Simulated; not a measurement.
# NH3+ (doublet): inputs that go wrong at a displaced geometry (v2)

2 inputs are run for NH3+ (doublet) as typed; the log has to tell whether the result can be used and what must change.

The runs use an electronic-structure code, Gaussian basis; the settings change from run to run.

## 1. The system

The geometry is a PBE0/def2-TZVP stationary point (not a proven minimum) with its atoms shifted at random (size 0.100 Å).

4 atoms, charge 1, spin multiplicity 2.

Atoms are counted from 1 here; the program's logs count them from 0.

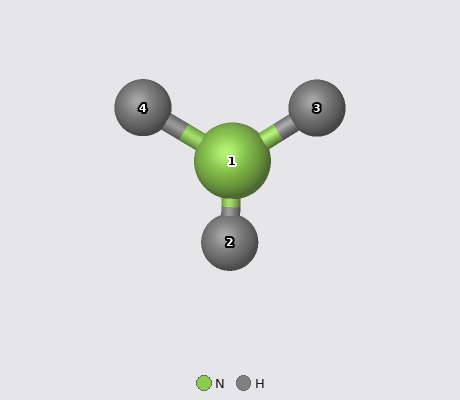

The structure; nitrogen green, hydrogen grey; atoms are numbered from 1 in the order of the file.

## 2. Input 1

in.yaml reads:

```yaml
crystal:
  periodic: [false, false, false]
  atoms:
    - {symbol: N, position_ang: [0.015286, 0.005622, -0.002168]}
    - {symbol: H, position_ang: [0.874433, 0.027751, 0.009356]}
    - {symbol: H, position_ang: [-0.596891, 0.861518, -0.001517]}
    - {symbol: H, position_ang: [-0.489957, -0.967398, 0.022291]}
basis:
  gaussian: {orbitals: cc-pVDZ, fitting: {mean_field: def2-universal-jkfit}}
total_charge: 1
magnetization: {spin_polarized: false, initial_magnetization: 1}
correlation: {active_space: {ras: {orbitals: [3, 1, 24], electrons: 27, max_holes: 2, max_particles: 2}, fixed_orbitals: true}}
output: {forces: true}
```

Command:

```sh
> dft run in.yaml --threads 1 --pin off --events-out ev --progress --plain --max-ram 2393MiB
```

What it wrote:

```text
Functional definition: HF
  name "HF"
  cite "Fock, Z. Phys. 61, 126 (1930) doi:10.1007/BF01340294"
  parent pbe
  exchange = exact_x
  correlation = 0
131 factors; integrals over basis functions are off by at most 2.4e-1 eV
mean field evaluation 1: about -1517.7893 eV, gradient 2.9e1 eV
mean field evaluation 2: about -1519.3185 eV, gradient 1.1e1 eV
mean field evaluation 4: about -1519.5936 eV, gradient 1.4e-1 eV
mean field -1519.59368075 eV, -55.8440377500 hartree, gradient 1.2e-6 eV, S^2 0.750000; 0 other end points of the search recorded, 0 dependent functions left out
reference -1519.59368075 eV, -55.8440377500 hartree; 5, 4 occupied and 24, 25 virtual orbitals, 131 factors
Error: 27 electrons in 28 orbitals form no window around the highest filled level of the reference
```

Wall time 0.09 s (1 thread of Intel Xeon Platinum 8259CL at 2.50GHz, shared host).

**Diagnosis.** The run stopped with an error. The electron count of the restricted space is wrong. To mend it, count the correlated electrons again.

## 3. Input 2

in.yaml reads:

```yaml
crystal:
  periodic: [false, false, false]
  atoms:
    - {symbol: N, position_ang: [1.174433, 0.077751, 0.009356]}
    - {symbol: H, position_ang: [0.874433, 0.027751, 0.009356]}
    - {symbol: H, position_ang: [-0.596891, 0.861518, -0.001517]}
    - {symbol: H, position_ang: [-0.489957, -0.967398, 0.022291]}
basis:
  gaussian: {orbitals: def2-SVP, fitting: {mean_field: def2-universal-jkfit}}
total_charge: 1
magnetization: {spin_polarized: false, initial_magnetization: 1}
correlation: {method: sc_nevpt2, electrons: all, active_space: {window: {electrons: 5, orbitals: 7}}}
```

The command is unchanged.

What it wrote:

```text
Functional definition: HF
  name "HF"
  cite "Fock, Z. Phys. 61, 126 (1930) doi:10.1007/BF01340294"
  parent pbe
  exchange = exact_x
  correlation = 0
131 factors; integrals over basis functions are off by at most 5.5e-1 eV
mean field evaluation 1: about -1389.0440 eV, gradient 7.3e1 eV
mean field evaluation 2: about -1344.9693 eV, gradient 1.0e2 eV
mean field evaluation 4: about -1407.7242 eV, gradient 2.1e0 eV
mean field evaluation 8: about -1407.7674 eV, gradient 4.2e-2 eV
mean field evaluation 16: about -1407.7648 eV, gradient 4.5e-1 eV
mean field evaluation 32: about -1406.4687 eV, gradient 7.4e-1 eV
mean field evaluation 64: about -1406.4854 eV, gradient 5.8e-1 eV
mean field -1407.76750533 eV, -51.7345016019 hartree, gradient 3.0e-6 eV, S^2 0.750000; 6 other end points of the search recorded, 0 dependent functions left out
reference -1407.76750533 eV, -51.7345016019 hartree; 5, 4 occupied and 24, 25 virtual orbitals, 131 factors
state -1410.59513153 eV, -51.8384149481 hartree
state -1410.59513153 eV, -51.8384149481 hartree; corrected -1412.96673766 eV, -51.9255698656 hartree
Total energy: -1412.96673766 eV, -51.9255698656 hartree
```

It took 4.3 s on 1 thread of Intel Xeon Platinum 8259CL at 2.50GHz, shared host.

What is wrong: The run converged, which proves nothing about the input. One atom lies on top of another. The shortest distance is 0.30 Å, against 0.86 Å in the geometry of step 1. Its energy belongs to another geometry. To mend it, restore its position.

## 4. Summary

| input | level | ended | cause | time |
| --- | --- | --- | --- | --- |
| 1 | CISD/cc-pVDZ | stopped by an error | the electron count of the restricted space is wrong | 0.09 s |
| 2 | NEVPT2(5,7)/def2-SVP | converged | one atom lies on top of another | 4.3 s |

1 stopped by an error, 1 converged. The input that converges on a wrong geometry or spin is the dangerous one: no error points at it, so geometry and ⟨S²⟩ have to be checked.
